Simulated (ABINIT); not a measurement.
**Hubbard response calculation of CoH3 (part 1 of 3)**

System: CoH3 (Pm-3m, 4 atoms in the cell).
Method: Kohn-Sham DFT of a periodic cell, LDA, DFT+U, JTH PAW LDA v2.0, spin-polarised (ABINIT 10.8.3).

The structure derives from a Materials Project entry.

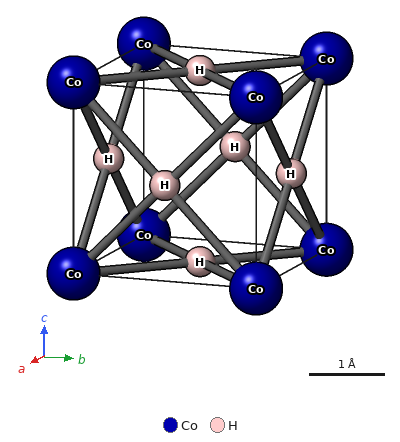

The structure as given in the input (ball-and-stick view of the cell of the calculation, seen slightly off an axis). An atom can appear more than once, as a periodic image.

**Summary**

- outcome: converged
- space group (tolerance 0.01 Å): Pm-3m (221)
- electrons treated: 20
- free energy: −4034.0581 eV
- gap on the k-point mesh: none (metallic)
- net moment of the cell: 0.00 μB
- pressure: −12.32 GPa
- largest force (length of the vector): under 0.001 eV/Å
- hardware: 1 thread of Arm Neoverse V2, 112 GiB of memory available, shared host
- wall time: 88 s
- peak memory: 0.09 GiB

**Remarks**

Points of doubt noted for this run: cell small for linear response; cutoff too low for stress; moments collapsed. The cell is under a tension of 12.3 GPa at this level, so it is not at its equilibrium volume.

**Input file**
```
# Datasets
ndtset 2

# Pseudopotentials
pp_dirpath "./"
pseudos "Co.LDA_PW-JTH.xml, H.LDA_PW-JTH.xml"

# Structure
acell 3*1.0
rprim
     4.9347079696     0.0000000000     0.0000000000
     0.0000000000     4.9347079696     0.0000000000
     0.0000000000     0.0000000000     4.9347079696
ntypat 2
znucl 27 1
natom 4
typat 1 2 2 2
xred
            0.0            0.0            0.0
            1/2            1/2            0.0
            1/2            0.0            1/2
            0.0            1/2            1/2

# Plane-wave basis
ecut 598.650497 eV
pawecutdg 44.0

# k points
kptopt 2
ngkpt 5 5 5
nshiftk 1
shiftk 0.0 0.0 0.0

# Exchange and correlation
ixc 7

# Bands and occupations
nband 15
occopt 3
tsmear 0.05 eV

# Spin
nsppol 2
spinat
     0.0000000000     0.0000000000     2.0000000000
     0.0000000000     0.0000000000     0.0000000000
     0.0000000000     0.0000000000     0.0000000000
     0.0000000000     0.0000000000     0.0000000000
nsym 1

# DFT+U
usepawu 1
lpawu 2 -1
upawu 0.0 0.0 eV
jpawu 0.0 0.0 eV
dmatpuopt 2

# SCF cycle
nstep 120
tolvrs 1.0e-9

# Output
prteig 0
prtebands 0
prtden 0
prtwf 0

# Linear response
irdwfk 1
macro_uj 1
pawujat 1
pawujv1 -0.1 eV
pawujv2 0.1 eV
```

**File gs.abi**
```
# Pseudopotentials
pp_dirpath "./"
pseudos "Co.LDA_PW-JTH.xml, H.LDA_PW-JTH.xml"

# Structure
acell 3*1.0
rprim
     4.9347079696     0.0000000000     0.0000000000
     0.0000000000     4.9347079696     0.0000000000
     0.0000000000     0.0000000000     4.9347079696
ntypat 2
znucl 27 1
natom 4
typat 1 2 2 2
xred
            0.0            0.0            0.0
            1/2            1/2            0.0
            1/2            0.0            1/2
            0.0            1/2            1/2

# Plane-wave basis
ecut 598.650497 eV
pawecutdg 44.0

# k points
kptopt 2
ngkpt 5 5 5
nshiftk 1
shiftk 0.0 0.0 0.0

# Exchange and correlation
ixc 7

# Bands and occupations
nband 15
occopt 3
tsmear 0.05 eV

# Spin
nsppol 2
spinat
     0.0000000000     0.0000000000     2.0000000000
     0.0000000000     0.0000000000     0.0000000000
     0.0000000000     0.0000000000     0.0000000000
     0.0000000000     0.0000000000     0.0000000000
nsym 1

# DFT+U
usepawu 1
lpawu 2 -1
upawu 0.0 0.0 eV
jpawu 0.0 0.0 eV
dmatpuopt 2

# SCF cycle
nstep 120
tolvrs 1.0e-9

# Output
prteig 0
prtebands 0
prtden 0
```

Launched with:
```bash
abinit gs.abi > log 2>&1
ln -s gso_WFK runi_DS1_WFK
ln -s gso_WFK runi_DS2_WFK
abinit run.abi > log 2>&1
lruj runo_DS1_LRUJ.nc runo_DS2_LRUJ.nc > lruj.log 2>&1
```

**The program's output**
```
.Version 10.8.3 of ABINIT
 DATASET    1 : space group P1 (#  1); Bravais aP (primitive triclinic)
================================================================================
 Values of the parameters that define the memory need for DATASET  1.
     intxc =       0    ionmov =       0      iscf =      17    lmnmax =      18
     lnmax =       6     mgfft =      24  mpssoang =       3    mqgrid =    3001
     natom =       4  nloc_mem =       2    nspden =       2   nspinor =       1
    nsppol =       2      nsym =       1    n1xccc =       1    ntypat =       2
    occopt =       3   xclevel =       1
       mpw =         606          nfft =       13824          nkpt =          63
 PAW method is used; the additional fine FFT grid is defined by:
   mgfftf=        30    nfftf =     27000
================================================================================
================================================================================

 DATASET    2 : space group P1 (#  1); Bravais aP (primitive triclinic)
================================================================================
 Values of the parameters that define the memory need for DATASET  2.
     intxc =       0    ionmov =       0      iscf =      17    lmnmax =      18
     lnmax =       6     mgfft =      24  mpssoang =       3    mqgrid =    3001
     natom =       4  nloc_mem =       2    nspden =       2   nspinor =       1
    nsppol =       2      nsym =       1    n1xccc =       1    ntypat =       2
    occopt =       3   xclevel =       1
       mpw =         606          nfft =       13824          nkpt =          63
 PAW method is used; the additional fine FFT grid is defined by:
   mgfftf=        30    nfftf =     27000
================================================================================
================================================================================

--------------------------------------------------------------------------------
------------- Echo of variables that govern the present computation ------------
--------------------------------------------------------------------------------
 -outvars: echo values of preprocessed input variables --------
            acell      1.0000000000E+00  1.0000000000E+00  1.0000000000E+00 Bohr
              amu      5.89332000E+01  1.00794000E+00
         atvshift1      -0.00367   -0.00367   -0.00367   -0.00367   -0.00367
                        -0.00367   -0.00367   -0.00367   -0.00367   -0.00367
                         0.00000    0.00000    0.00000    0.00000    0.00000
                         0.00000    0.00000    0.00000    0.00000    0.00000
                         0.00000    0.00000    0.00000    0.00000    0.00000
                         0.00000    0.00000    0.00000    0.00000    0.00000
                         0.00000    0.00000    0.00000    0.00000    0.00000
                         0.00000    0.00000    0.00000    0.00000    0.00000
         atvshift2       0.00367    0.00367    0.00367    0.00367    0.00367
                         0.00367    0.00367    0.00367    0.00367    0.00367
                         0.00000    0.00000    0.00000    0.00000    0.00000
                         0.00000    0.00000    0.00000    0.00000    0.00000
                         0.00000    0.00000    0.00000    0.00000    0.00000
                         0.00000    0.00000    0.00000    0.00000    0.00000
                         0.00000    0.00000    0.00000    0.00000    0.00000
                         0.00000    0.00000    0.00000    0.00000    0.00000
           diemix      4.50000000E-01
             ecut      2.20000000E+01 Hartree
           irdwfk           1
                       outvar_i_n : Printing only first  50 k-points.
              ixc           7
           jdtset        1    2
                       outvar_i_n : Printing only first  50 k-points.
           kptopt           2
         kptrlatt        5    0    0      0    5    0      0    0    5
          kptrlen      2.46735398E+01
            lpawu           2      -1
         macro_uj        1
            natom           4
            nband          15
        natvshift        5
           ndtset           2
            ngfft          24      24      24
          ngfftdg          30      30      30
             nkpt          63
           nspden           2
           nsppol           2
            nstep         120
             nsym           1
           ntypat           2
                       prtocc : prtvol=0, do not print more k-points.
                       1.000000  1.000000  1.000000  1.000000  1.000000  1.000000
                       1.000000  1.000000  1.000000  1.000000  0.000000  0.000000
                       0.000000  0.000000  0.000000
                       1.000000  1.000000  1.000000  1.000000  1.000000  1.000000
                       1.000000  1.000000  1.000000  1.000000  0.000000  0.000000
                       0.000000  0.000000  0.000000
                       1.000000  1.000000  1.000000  1.000000  1.000000  1.000000
                       1.000000  1.000000  1.000000  1.000000  0.000000  0.000000
                       0.000000  0.000000  0.000000
                       1.000000  1.000000  1.000000  1.000000  1.000000  1.000000
                       1.000000  1.000000  1.000000  1.000000  0.000000  0.000000
                       0.000000  0.000000  0.000000
                       1.000000  1.000000  1.000000  1.000000  1.000000  1.000000
                       1.000000  1.000000  1.000000  1.000000  0.000000  0.000000
                       0.000000  0.000000  0.000000
                       1.000000  1.000000  1.000000  1.000000  1.000000  1.000000
                       1.000000  1.000000  1.000000  1.000000  0.000000  0.000000
                       0.000000  0.000000  0.000000
                       1.000000  1.000000  1.000000  1.000000  1.000000  1.000000
                       1.000000  1.000000  1.000000  1.000000  0.000000  0.000000
                       0.000000  0.000000  0.000000
                       1.000000  1.000000  1.000000  1.000000  1.000000  1.000000
                       1.000000  1.000000  1.000000  1.000000  0.000000  0.000000
                       0.000000  0.000000  0.000000
                       1.000000  1.000000  1.000000  1.000000  1.000000  1.000000
                       1.000000  1.000000  1.000000  1.000000  0.000000  0.000000
                       0.000000  0.000000  0.000000
                       1.000000  1.000000  1.000000  1.000000  1.000000  1.000000
                       1.000000  1.000000  1.000000  1.000000  0.000000  0.000000
                       0.000000  0.000000  0.000000
                       1.000000  1.000000  1.000000  1.000000  1.000000  1.000000
                       1.000000  1.000000  1.000000  1.000000  0.000000  0.000000
                       0.000000  0.000000  0.000000
                       1.000000  1.000000  1.000000  1.000000  1.000000  1.000000
                       1.000000  1.000000  1.000000  1.000000  0.000000  0.000000
                       0.000000  0.000000  0.000000
                       1.000000  1.000000  1.000000  1.000000  1.000000  1.000000
                       1.000000  1.000000  1.000000  1.000000  0.000000  0.000000
                       0.000000  0.000000  0.000000
                       1.000000  1.000000  1.000000  1.000000  1.000000  1.000000
                       1.000000  1.000000  1.000000  1.000000  0.000000  0.000000
                       0.000000  0.000000  0.000000
                       1.000000  1.000000  1.000000  1.000000  1.000000  1.000000
                       1.000000  1.000000  1.000000  1.000000  0.000000  0.000000
                       0.000000  0.000000  0.000000
                       1.000000  1.000000  1.000000  1.000000  1.000000  1.000000
                       1.000000  1.000000  1.000000  1.000000  0.000000  0.000000
                       0.000000  0.000000  0.000000
                       1.000000  1.000000  1.000000  1.000000  1.000000  1.000000
                       1.000000  1.000000  1.000000  1.000000  0.000000  0.000000
                       0.000000  0.000000  0.000000
                       1.000000  1.000000  1.000000  1.000000  1.000000  1.000000
                       1.000000  1.000000  1.000000  1.000000  0.000000  0.000000
                       0.000000  0.000000  0.000000
                       1.000000  1.000000  1.000000  1.000000  1.000000  1.000000
                       1.000000  1.000000  1.000000  1.000000  0.000000  0.000000
                       0.000000  0.000000  0.000000
                       1.000000  1.000000  1.000000  1.000000  1.000000  1.000000
                       1.000000  1.000000  1.000000  1.000000  0.000000  0.000000
                       0.000000  0.000000  0.000000
                       1.000000  1.000000  1.000000  1.000000  1.000000  1.000000
                       1.000000  1.000000  1.000000  1.000000  0.000000  0.000000
                       0.000000  0.000000  0.000000
                       1.000000  1.000000  1.000000  1.000000  1.000000  1.000000
                       1.000000  1.000000  1.000000  1.000000  0.000000  0.000000
                       0.000000  0.000000  0.000000
                       1.000000  1.000000  1.000000  1.000000  1.000000  1.000000
                       1.000000  1.000000  1.000000  1.000000  0.000000  0.000000
                       0.000000  0.000000  0.000000
                       1.000000  1.000000  1.000000  1.000000  1.000000  1.000000
                       1.000000  1.000000  1.000000  1.000000  0.000000  0.000000
                       0.000000  0.000000  0.000000
                       1.000000  1.000000  1.000000  1.000000  1.000000  1.000000
                       1.000000  1.000000  1.000000  1.000000  0.000000  0.000000
                       0.000000  0.000000  0.000000
                       1.000000  1.000000  1.000000  1.000000  1.000000  1.000000
                       1.000000  1.000000  1.000000  1.000000  0.000000  0.000000
                       0.000000  0.000000  0.000000
                       1.000000  1.000000  1.000000  1.000000  1.000000  1.000000
                       1.000000  1.000000  1.000000  1.000000  0.000000  0.000000
                       0.000000  0.000000  0.000000
                       1.000000  1.000000  1.000000  1.000000  1.000000  1.000000
                       1.000000  1.000000  1.000000  1.000000  0.000000  0.000000
                       0.000000  0.000000  0.000000
                       1.000000  1.000000  1.000000  1.000000  1.000000  1.000000
                       1.000000  1.000000  1.000000  1.000000  0.000000  0.000000
                       0.000000  0.000000  0.000000
                       1.000000  1.000000  1.000000  1.000000  1.000000  1.000000
                       1.000000  1.000000  1.000000  1.000000  0.000000  0.000000
                       0.000000  0.000000  0.000000
                       1.000000  1.000000  1.000000  1.000000  1.000000  1.000000
                       1.000000  1.000000  1.000000  1.000000  0.000000  0.000000
                       0.000000  0.000000  0.000000
                       1.000000  1.000000  1.000000  1.000000  1.000000  1.000000
                       1.000000  1.000000  1.000000  1.000000  0.000000  0.000000
                       0.000000  0.000000  0.000000
                       1.000000  1.000000  1.000000  1.000000  1.000000  1.000000
                       1.000000  1.000000  1.000000  1.000000  0.000000  0.000000
                       0.000000  0.000000  0.000000
                       1.000000  1.000000  1.000000  1.000000  1.000000  1.000000
                       1.000000  1.000000  1.000000  1.000000  0.000000  0.000000
                       0.000000  0.000000  0.000000
                       1.000000  1.000000  1.000000  1.000000  1.000000  1.000000
                       1.000000  1.000000  1.000000  1.000000  0.000000  0.000000
                       0.000000  0.000000  0.000000
                       1.000000  1.000000  1.000000  1.000000  1.000000  1.000000
                       1.000000  1.000000  1.000000  1.000000  0.000000  0.000000
                       0.000000  0.000000  0.000000
                       1.000000  1.000000  1.000000  1.000000  1.000000  1.000000
                       1.000000  1.000000  1.000000  1.000000  0.000000  0.000000
                       0.000000  0.000000  0.000000
                       1.000000  1.000000  1.000000  1.000000  1.000000  1.000000
                       1.000000  1.000000  1.000000  1.000000  0.000000  0.000000
                       0.000000  0.000000  0.000000
                       1.000000  1.000000  1.000000  1.000000  1.000000  1.000000
                       1.000000  1.000000  1.000000  1.000000  0.000000  0.000000
                       0.000000  0.000000  0.000000
                       1.000000  1.000000  1.000000  1.000000  1.000000  1.000000
                       1.000000  1.000000  1.000000  1.000000  0.000000  0.000000
                       0.000000  0.000000  0.000000
                       1.000000  1.000000  1.000000  1.000000  1.000000  1.000000
                       1.000000  1.000000  1.000000  1.000000  0.000000  0.000000
                       0.000000  0.000000  0.000000
                       1.000000  1.000000  1.000000  1.000000  1.000000  1.000000
                       1.000000  1.000000  1.000000  1.000000  0.000000  0.000000
                       0.000000  0.000000  0.000000
                       1.000000  1.000000  1.000000  1.000000  1.000000  1.000000
                       1.000000  1.000000  1.000000  1.000000  0.000000  0.000000
                       0.000000  0.000000  0.000000
                       1.000000  1.000000  1.000000  1.000000  1.000000  1.000000
                       1.000000  1.000000  1.000000  1.000000  0.000000  0.000000
                       0.000000  0.000000  0.000000
                       1.000000  1.000000  1.000000  1.000000  1.000000  1.000000
                       1.000000  1.000000  1.000000  1.000000  0.000000  0.000000
                       0.000000  0.000000  0.000000
                       1.000000  1.000000  1.000000  1.000000  1.000000  1.000000
                       1.000000  1.000000  1.000000  1.000000  0.000000  0.000000
                       0.000000  0.000000  0.000000
```
